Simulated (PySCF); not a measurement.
# O, O⁺, O²⁺, O³⁺: ionisation energies in aug-cc-pVDZ-DK, part 4 of 4

Wanted: the ionisation energy of oxygen, up a ladder of methods.

PySCF 2.14.0; aug-cc-pVDZ-DK, the spin-free X2C one-electron Hamiltonian (Gaussian nucleus). The scripts are equivalent inputs of a driver's runs. Earlier steps stand in the parts before.

### 8 O³⁺, method by method

Level: UHF.

input.py reads:

```python
from pyscf import gto, scf, dft, mp, cc
import basis_set_exchange as bse
mol = gto.M(atom="O 0 0 0", charge=3, spin=1, symmetry="D2h",
            basis=gto.basis.parse(bse.get_basis("aug-cc-pVDZ-DK", elements=["O"], fmt="nwchem")),
            nucmod="G")
mf = scf.UHF(mol).sfx2c1e()
mf.irrep_nelec = {'Ag': (2, 2), 'B2u': (1, 0)}
mf.kernel()
```

Output:

```text
damping factor = 0
level_shift factor = 0
DIIS = <class 'pyscf.scf.diis.CDIIS'>
diis_start_cycle = 1
diis_space = 10
diis_damp = 0
SCF conv_tol = 1e-09
SCF conv_tol_grad = None
number electrons alpha = 3  beta = 2
cycle= 1 E= -71.1285771689271  delta_E= -0.00353  |g|= 0.0237  |ddm|= 0.0564
cycle= 2 E= -71.1287445614956  delta_E= -0.000167  |g|= 0.00519  |ddm|= 0.0118
cycle= 3 E= -71.1287533277999  delta_E= -8.77e-06  |g|= 6.68e-05  |ddm|= 0.00332
cycle= 4 E= -71.1287533296164  delta_E= -1.82e-09  |g|= 2.76e-06  |ddm|= 6.15e-05
cycle= 5 E= -71.1287533296193  delta_E= -2.93e-12  |g|= 1.53e-07  |ddm|= 4.21e-06
converged SCF energy = -71.1287533296193  <S^2> = 0.75275683  2S+1 = 2.0027549
```

CPU time 0.06 s on a shared host, the integrals not counted.

The occupied shells:

```
shell  electrons  mean orbital energy (eV)  spread (eV)  rms radius (bohr)
 1s α          1                   -637.84            0              0.229
 1s β          1                   -636.26            0              0.229
 2s α          1                   -91.247            0               1.07
 2s β          1                   -85.773            0               1.07
 2p α          1                   -77.931            0               1.01
```

⟨S²⟩ = 0.753, ⟨L²⟩ = 2.01.

Spin-orbit constants on these orbitals (cm⁻¹; bare nucleus, screened nucleus, mean field): 2p 353.4, 265.1, 229.7. To first order in LS coupling the lowest level has J = 1/2 and lies 0.0285 eV below the centre of the term.

Level: LDA.

input.py, as changed from the run before:

```diff
@@ -5,3 +5,3 @@
             nucmod="G")
-mf = scf.UHF(mol).sfx2c1e()
+mf = dft.UKS(mol, xc="LDA,VWN").sfx2c1e()
 mf.irrep_nelec = {'Ag': (2, 2), 'B2u': (1, 0)}
```

Output:

```text
damping factor = 0
level_shift factor = 0
DIIS = <class 'pyscf.scf.diis.CDIIS'>
diis_start_cycle = 1
diis_space = 10
diis_damp = 0
SCF conv_tol = 1e-09
SCF conv_tol_grad = None
number electrons alpha = 3  beta = 2
XC functionals = LDA,VWN
    P. A. M. Dirac.,  Math. Proc. Cambridge Philos. Soc. 26, 376 (1930)
    F. Bloch.,  Z. Phys. 57, 545 (1929)
    S. H. Vosko, L. Wilk, and M. Nusair.,  Can. J. Phys. 58, 1200 (1980)
cycle= 1 E= -70.6961499705456  delta_E= -0.00224  |g|= 0.00399  |ddm|= 0.105
cycle= 2 E= -70.6961547497239  delta_E= -4.78e-06  |g|= 0.000362  |ddm|= 0.0116
cycle= 3 E= -70.6961547953858  delta_E= -4.57e-08  |g|= 3.26e-05  |ddm|= 0.00142
cycle= 4 E= -70.696154795765  delta_E= -3.79e-10  |g|= 3.4e-07  |ddm|= 0.000123
converged SCF energy = -70.696154795765  <S^2> = 0.7505449  2S+1 = 2.0005448
```

It used 0.05 s of CPU time after the integrals (shared host).

Level: PBE.

input.py, as changed from the run before:

```diff
@@ -5,3 +5,3 @@
             nucmod="G")
-mf = dft.UKS(mol, xc="LDA,VWN").sfx2c1e()
+mf = dft.UKS(mol, xc="PBE").sfx2c1e()
 mf.irrep_nelec = {'Ag': (2, 2), 'B2u': (1, 0)}
```

Output:

```text
damping factor = 0
level_shift factor = 0
DIIS = <class 'pyscf.scf.diis.CDIIS'>
diis_start_cycle = 1
diis_space = 10
diis_damp = 0
SCF conv_tol = 1e-09
SCF conv_tol_grad = None
number electrons alpha = 3  beta = 2
XC functionals = PBE
    J. P. Perdew, K. Burke, and M. Ernzerhof.,  Phys. Rev. Lett. 77, 3865 (1996)
    J. P. Perdew, K. Burke, and M. Ernzerhof.,  Phys. Rev. Lett. 78, 1396 (1997)
    J. P. Perdew, K. Burke, and M. Ernzerhof.,  Phys. Rev. Lett. 77, 3865 (1996)
    J. P. Perdew, K. Burke, and M. Ernzerhof.,  Phys. Rev. Lett. 78, 1396 (1997)
cycle= 1 E= -71.1965418887206  delta_E= -0.00231  |g|= 0.00639  |ddm|= 0.109
cycle= 2 E= -71.1965543154546  delta_E= -1.24e-05  |g|= 0.000575  |ddm|= 0.00607
cycle= 3 E= -71.1965544173412  delta_E= -1.02e-07  |g|= 1.72e-05  |ddm|= 0.000596
cycle= 4 E= -71.1965544174504  delta_E= -1.09e-10  |g|= 6.69e-07  |ddm|= 6.93e-05
converged SCF energy = -71.1965544174504  <S^2> = 0.75090478  2S+1 = 2.0009046
```

CPU time 0.09 s on a shared host, the integrals not counted.

Level: PBE0.

input.py, as changed from the run before:

```diff
@@ -5,3 +5,3 @@
             nucmod="G")
-mf = dft.UKS(mol, xc="PBE").sfx2c1e()
+mf = dft.UKS(mol, xc="PBE0").sfx2c1e()
 mf.irrep_nelec = {'Ag': (2, 2), 'B2u': (1, 0)}
```

Output:

```text
damping factor = 0
level_shift factor = 0
DIIS = <class 'pyscf.scf.diis.CDIIS'>
diis_start_cycle = 1
diis_space = 10
diis_damp = 0
SCF conv_tol = 1e-09
SCF conv_tol_grad = None
number electrons alpha = 3  beta = 2
XC functionals = PBE0
    C. Adamo and V. Barone.,  J. Chem. Phys. 110, 6158 (1999)
    M. Ernzerhof and G. E. Scuseria.,  J. Chem. Phys. 110, 5029 (1999)
cycle= 1 E= -71.2113785057517  delta_E= -0.00223  |g|= 0.00955  |ddm|= 0.0948
cycle= 2 E= -71.2114069463348  delta_E= -2.84e-05  |g|= 0.00118  |ddm|= 0.00917
cycle= 3 E= -71.2114073952595  delta_E= -4.49e-07  |g|= 4.87e-06  |ddm|= 0.00118
cycle= 4 E= -71.2114073952695  delta_E= -9.98e-12  |g|= 2.83e-07  |ddm|= 1.63e-05
converged SCF energy = -71.2114073952695  <S^2> = 0.75121108  2S+1 = 2.0012107
```

It used 0.09 s of CPU time after the integrals (shared host).

Level: r2SCAN.

input.py, as changed from the run before:

```diff
@@ -5,3 +5,3 @@
             nucmod="G")
-mf = dft.UKS(mol, xc="PBE0").sfx2c1e()
+mf = dft.UKS(mol, xc="R2SCAN").sfx2c1e()
 mf.irrep_nelec = {'Ag': (2, 2), 'B2u': (1, 0)}
```

Output:

```text
damping factor = 0
level_shift factor = 0
DIIS = <class 'pyscf.scf.diis.CDIIS'>
diis_start_cycle = 1
diis_space = 10
diis_damp = 0
SCF conv_tol = 1e-09
SCF conv_tol_grad = None
number electrons alpha = 3  beta = 2
XC functionals = R2SCAN
    J. W. Furness, A. D. Kaplan, J. Ning, J. P. Perdew, and J. Sun.,  J. Phys. Chem. Lett. 11, 8208-8215 (2020)
    J. W. Furness, A. D. Kaplan, J. Ning, J. P. Perdew, and J. Sun.,  J. Phys. Chem. Lett. 11, 9248-9248 (2020)
    J. W. Furness, A. D. Kaplan, J. Ning, J. P. Perdew, and J. Sun.,  J. Phys. Chem. Lett. 11, 8208-8215 (2020)
    J. W. Furness, A. D. Kaplan, J. Ning, J. P. Perdew, and J. Sun.,  J. Phys. Chem. Lett. 11, 9248-9248 (2020)
cycle= 1 E= -71.2389419531001  delta_E= -0.00284  |g|= 0.0107  |ddm|= 0.0689
cycle= 2 E= -71.238977284552  delta_E= -3.53e-05  |g|= 0.00126  |ddm|= 0.00672
cycle= 3 E= -71.2389777894493  delta_E= -5.05e-07  |g|= 5.75e-06  |ddm|= 0.000874
cycle= 4 E= -71.2389777894619  delta_E= -1.26e-11  |g|= 4.87e-07  |ddm|= 1.31e-05
converged SCF energy = -71.2389777894619  <S^2> = 0.7518779  2S+1 = 2.001877
```

CPU time 0.16 s on a shared host, the integrals not counted.

Level: M06.

input.py, as changed from the run before:

```diff
@@ -5,3 +5,3 @@
             nucmod="G")
-mf = dft.UKS(mol, xc="R2SCAN").sfx2c1e()
+mf = dft.UKS(mol, xc="M06").sfx2c1e()
 mf.irrep_nelec = {'Ag': (2, 2), 'B2u': (1, 0)}
```

Output:

```text
damping factor = 0
level_shift factor = 0
DIIS = <class 'pyscf.scf.diis.CDIIS'>
diis_start_cycle = 1
diis_space = 10
diis_damp = 0
SCF conv_tol = 1e-09
SCF conv_tol_grad = None
number electrons alpha = 3  beta = 2
XC functionals = M06
    Y. Zhao and D. G. Truhlar.,  Theor. Chem. Acc. 120, 215 (2008)
    Y. Zhao and D. G. Truhlar.,  Theor. Chem. Acc. 120, 215 (2008)
cycle= 1 E= -71.2490646050481  delta_E= -0.00125  |g|= 0.0036  |ddm|= 0.102
cycle= 2 E= -71.2490685030637  delta_E= -3.9e-06  |g|= 0.000287  |ddm|= 0.00615
cycle= 3 E= -71.2490685311374  delta_E= -2.81e-08  |g|= 1.48e-05  |ddm|= 0.000839
cycle= 4 E= -71.2490685312178  delta_E= -8.04e-11  |g|= 6.33e-07  |ddm|= 4.7e-05
converged SCF energy = -71.2490685312178  <S^2> = 0.75061437  2S+1 = 2.0006143
```

It used 0.16 s of CPU time after the integrals (shared host).

Level: BLYP.

input.py, as changed from the run before:

```diff
@@ -5,3 +5,3 @@
             nucmod="G")
-mf = dft.UKS(mol, xc="M06").sfx2c1e()
+mf = dft.UKS(mol, xc="BLYP").sfx2c1e()
 mf.irrep_nelec = {'Ag': (2, 2), 'B2u': (1, 0)}
```

Output:

```text
damping factor = 0
level_shift factor = 0
DIIS = <class 'pyscf.scf.diis.CDIIS'>
diis_start_cycle = 1
diis_space = 10
diis_damp = 0
SCF conv_tol = 1e-09
SCF conv_tol_grad = None
number electrons alpha = 3  beta = 2
XC functionals = BLYP
    A. D. Becke.,  Phys. Rev. A 38, 3098 (1988)
    C. Lee, W. Yang, and R. G. Parr.,  Phys. Rev. B 37, 785 (1988)
    B. Miehlich, A. Savin, H. Stoll, and H. Preuss.,  Chem. Phys. Lett. 157, 200 (1989)
cycle= 1 E= -71.2747320354592  delta_E= -0.00212  |g|= 0.00578  |ddm|= 0.0964
cycle= 2 E= -71.2747420114241  delta_E= -9.98e-06  |g|= 0.000491  |ddm|= 0.00561
cycle= 3 E= -71.2747420848869  delta_E= -7.35e-08  |g|= 3.13e-05  |ddm|= 0.000756
cycle= 4 E= -71.2747420852498  delta_E= -3.63e-10  |g|= 5.01e-07  |ddm|= 0.000126
converged SCF energy = -71.2747420852498  <S^2> = 0.75090492  2S+1 = 2.0009047
```

It used 0.09 s of CPU time after the integrals (shared host).

Level: HSE06.

input.py, as changed from the run before:

```diff
@@ -5,3 +5,3 @@
             nucmod="G")
-mf = dft.UKS(mol, xc="BLYP").sfx2c1e()
+mf = dft.UKS(mol, xc="HSE06").sfx2c1e()
 mf.irrep_nelec = {'Ag': (2, 2), 'B2u': (1, 0)}
```

Output:

```text
damping factor = 0
level_shift factor = 0
DIIS = <class 'pyscf.scf.diis.CDIIS'>
diis_start_cycle = 1
diis_space = 10
diis_damp = 0
SCF conv_tol = 1e-09
SCF conv_tol_grad = None
number electrons alpha = 3  beta = 2
XC functionals = HSE06
    J. Heyd, G. E. Scuseria, and M. Ernzerhof.,  J. Chem. Phys. 118, 8207 (2003)
    J. Heyd, G. E. Scuseria, and M. Ernzerhof.,  J. Chem. Phys. 124, 219906 (2006)
    A. V. Krukau, O. A. Vydrov, A. F. Izmaylov, and G. E. Scuseria.,  J. Chem. Phys. 125, 224106 (2006)
cycle= 1 E= -71.2180341652606  delta_E= -0.00224  |g|= 0.00905  |ddm|= 0.0956
cycle= 2 E= -71.2180592482874  delta_E= -2.51e-05  |g|= 0.00105  |ddm|= 0.00853
cycle= 3 E= -71.218059566108  delta_E= -3.18e-07  |g|= 4.01e-06  |ddm|= 0.00101
cycle= 4 E= -71.2180595661148  delta_E= -6.75e-12  |g|= 2.46e-07  |ddm|= 1.76e-05
converged SCF energy = -71.2180595661148  <S^2> = 0.75121466  2S+1 = 2.0012143
```

CPU time 0.18 s on a shared host, the integrals not counted.

Level: wB97X.

input.py, as changed from the run before:

```diff
@@ -5,3 +5,3 @@
             nucmod="G")
-mf = dft.UKS(mol, xc="HSE06").sfx2c1e()
+mf = dft.UKS(mol, xc="WB97X").sfx2c1e()
 mf.irrep_nelec = {'Ag': (2, 2), 'B2u': (1, 0)}
```

Output:

```text
damping factor = 0
level_shift factor = 0
DIIS = <class 'pyscf.scf.diis.CDIIS'>
diis_start_cycle = 1
diis_space = 10
diis_damp = 0
SCF conv_tol = 1e-09
SCF conv_tol_grad = None
number electrons alpha = 3  beta = 2
XC functionals = WB97X
    J.-D. Chai and M. Head-Gordon.,  J. Chem. Phys. 128, 084106 (2008)
cycle= 1 E= -71.2876627675055  delta_E= -0.0017  |g|= 0.0106  |ddm|= 0.091
cycle= 2 E= -71.2876964627673  delta_E= -3.37e-05  |g|= 0.00165  |ddm|= 0.00815
cycle= 3 E= -71.2876973461077  delta_E= -8.83e-07  |g|= 2.66e-05  |ddm|= 0.00138
cycle= 4 E= -71.2876973463713  delta_E= -2.64e-10  |g|= 8e-07  |ddm|= 5.37e-05
converged SCF energy = -71.2876973463713  <S^2> = 0.75106119  2S+1 = 2.0010609
```

CPU time 0.11 s on a shared host, the integrals not counted.

### 9 O³⁺, continued

Level: ROHF.

Output:

```text
damping factor = 0
level_shift factor = 0
DIIS = <class 'pyscf.scf.diis.CDIIS'>
diis_start_cycle = 1
diis_space = 10
diis_damp = 0
SCF conv_tol = 1e-09
SCF conv_tol_grad = None
irrep_nelec {'Ag': (2, 2), 'B1g': (0, 0), 'B2g': (0, 0), 'B3g': (0, 0), 'B1u': (0, 0), 'B2u': (1, 0), 'B3u': (0, 0)}
HOMO (B2u) = -2.32243201586925  LUMO (B1u) = -1.9477562887508
cycle= 1 E= -71.1245677200988  delta_E= 0.00419  |g|= 0.00441  |ddm|= 0.206
HOMO (B2u) = -2.32240297676403  LUMO (B1u) = -1.94773484990675
cycle= 2 E= -71.1245711729181  delta_E= -3.45e-06  |g|= 0.000582  |ddm|= 0.00631
HOMO (B2u) = -2.32252984987557  LUMO (B1u) = -1.94778065179206
cycle= 3 E= -71.124571244535  delta_E= -7.16e-08  |g|= 4.19e-05  |ddm|= 0.00126
HOMO (B2u) = -2.3224879916107  LUMO (B1u) = -1.94774306362004
cycle= 4 E= -71.1245712449804  delta_E= -4.45e-10  |g|= 3.96e-06  |ddm|= 7.88e-05
converged SCF energy = -71.1245712449804
```

CPU time 0.01 s on a shared host, the integrals not counted.

Restricted open-shell Hartree-Fock on the same occupation, started from the unrestricted density.

Level: MP2 (valence).

input.py, as its differences from that of step 8:

```diff
@@ -5,4 +5,5 @@
             nucmod="G")
-mf = dft.UKS(mol, xc="WB97X").sfx2c1e()
+mf = scf.UHF(mol).sfx2c1e()
 mf.irrep_nelec = {'Ag': (2, 2), 'B2u': (1, 0)}
 mf.kernel()
+mp.UMP2(mf, frozen=1).kernel()
```

This step left no log, only its results.

With 3 electrons correlated, the MP2 correlation energy is -0.05077 hartree (-0.00233 same spin, -0.04844 opposite spin); the SCS form gives -0.05891. Largest pairs of shells: 2s-2s -0.0338, 2s-2p -0.0170, 2p-2p 0.0000.

### 10 How the shells move

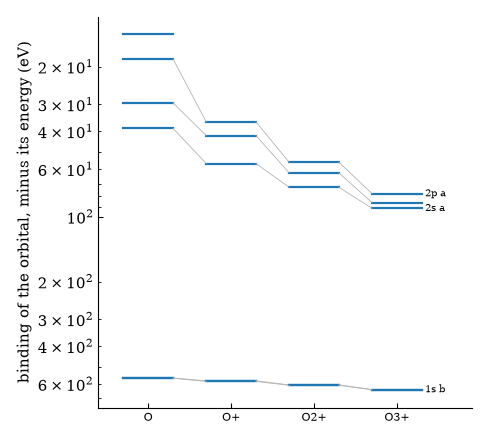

Hartree-Fock orbital energies of the states on a logarithmic scale (a, b: spin up and down; * marks an excited configuration).

### 11 Differences of total energies

Ionisation energy: O [He] 2s2 2p4 (3P) → O⁺ [He] 2s2 2p3 (4S).

```
           method  value (eV)  error (eV)  CPU time, both states (s)
              UHF      12.047      -1.561                       0.15
              LDA      13.988      +0.379                       0.13
              PBE      14.039      +0.431                       0.22
             PBE0      13.842      +0.233                       0.24
           r2SCAN      13.711      +0.102                       0.43
              M06      13.869      +0.260                       0.43
             BLYP      14.130      +0.522                       0.23
            HSE06      13.858      +0.249                       0.49
            wB97X      13.819      +0.211                        0.3
             ROHF      12.011      -1.597                       0.04
    MP2 (valence)      13.086      -0.523                       0.15
SCS-MP2 (valence)      13.105      -0.503                       0.15
```

Reference: 13.608 eV (measured; NIST levels, between the centres of gravity of the two terms). Errors of the correlated levels include the incompleteness of this basis.

Ionisation energy: O⁺ [He] 2s2 2p3 (4S) → O²⁺ [He] 2s2 2p2 (3P).

```
           method  value (eV)  error (eV)  CPU time, both states (s)
              UHF      34.549      -0.597                       0.13
              LDA      35.603      +0.457                       0.13
              PBE      35.320      +0.173                        0.2
             PBE0      35.335      +0.188                       0.22
           r2SCAN      35.501      +0.355                        0.4
             BLYP      35.128      -0.019                       0.21
            HSE06      35.329      +0.182                       0.44
            wB97X      35.107      -0.040                       0.24
             ROHF      34.587      -0.559                       0.03
    MP2 (valence)      34.982      -0.164                       0.13
SCS-MP2 (valence)      34.784      -0.363                       0.13
```

Reference: 35.121 eV (measured; NIST Atomic Spectra Database, ionization energies). A first-order spin-orbit estimate (lowest level to lowest level, LS coupling) adds -0.025 eV; the last energy column includes it. Errors of the correlated levels include the incompleteness of this basis.

Ionisation energy: O²⁺ [He] 2s2 2p2 (3P) → O³⁺ [He] 2s2 2p1 (2P).

```
           method  value (eV)  less the reference (eV)  CPU time, both states (s)
              UHF      54.626                   -0.309                       0.13
              LDA      55.441                   +0.506                       0.12
              PBE      55.346                   +0.411                       0.19
             PBE0      55.362                   +0.427                        0.2
           r2SCAN      55.633                   +0.697                       0.36
             BLYP      55.353                   +0.418                        0.2
            HSE06      55.374                   +0.439                        0.4
            wB97X      55.106                   +0.170                       0.22
             ROHF      54.584                   -0.351                       0.02
    MP2 (valence)      54.777                   -0.158                       0.13
SCS-MP2 (valence)      54.675                   -0.260                       0.13
```

Reference: 54.936 eV (semi-empirical (NIST evaluation); NIST Atomic Spectra Database, ionization energies). Errors of the correlated levels include the incompleteness of this basis.

Times are CPU seconds on a shared host without the integrals; correlated rows include their Hartree-Fock run, whose time holds the symmetry-adapted start and any spin-orbit constants, while functionals begin from orbitals already made.

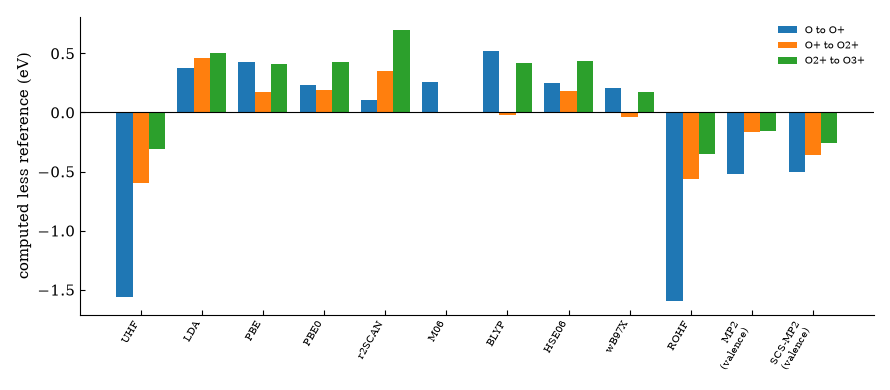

Computed less reference values by method, where the reference is not like for like or is itself uncertain, spin-orbit estimate included.

### 12 What came out

The summary covers parts 1 to 4.

```
              quantity                                                  value
  ionisation energy, O  UHF 12.047, MP2 (valence) 13.086 eV; reference 13.608
 ionisation energy, O⁺  UHF 34.549, MP2 (valence) 34.982 eV; reference 35.121
ionisation energy, O²⁺  UHF 54.626, MP2 (valence) 54.777 eV; reference 54.936
```

Accuracy against cost (mean over 2 differences):

```
           method  mean absolute miss against the measured values (with the measured fine structure taken into account where it is known) (eV)  CPU time, both states (s)
              UHF                                                                                                                        1.079                       0.14
              LDA                                                                                                                        0.418                       0.13
              PBE                                                                                                                        0.302                       0.21
             PBE0                                                                                                                        0.211                       0.23
           r2SCAN                                                                                                                        0.228                       0.42
             BLYP                                                                                                                        0.270                       0.22
            HSE06                                                                                                                        0.216                       0.46
            wB97X                                                                                                                        0.125                       0.27
             ROHF                                                                                                                        1.078                      0.035
    MP2 (valence)                                                                                                                        0.343                       0.14
SCS-MP2 (valence)                                                                                                                        0.433                       0.14
```

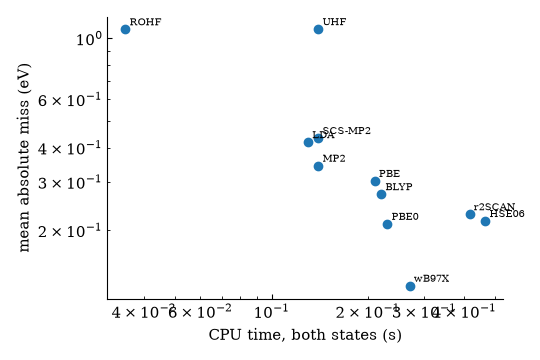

Miss against the measured values (with the measured fine structure taken into account where it is known) and CPU time.

In words: Against experiment wB97X comes closest (mean absolute error over 2 measured values 0.13 eV) and UHF is farthest (1.08 eV). Hartree-Fock falls short because the species with more electrons holds more correlation energy, which it lacks. PBE is off by +0.43, +0.17 eV. All values hold for this basis alone; no basis-set limit was taken. The dearest level timed, HSE06, costs 13 times the cheapest, ROHF, and differs from the measured values (with the measured fine structure taken into account where it is known) by 0.22 against 1.08 eV.
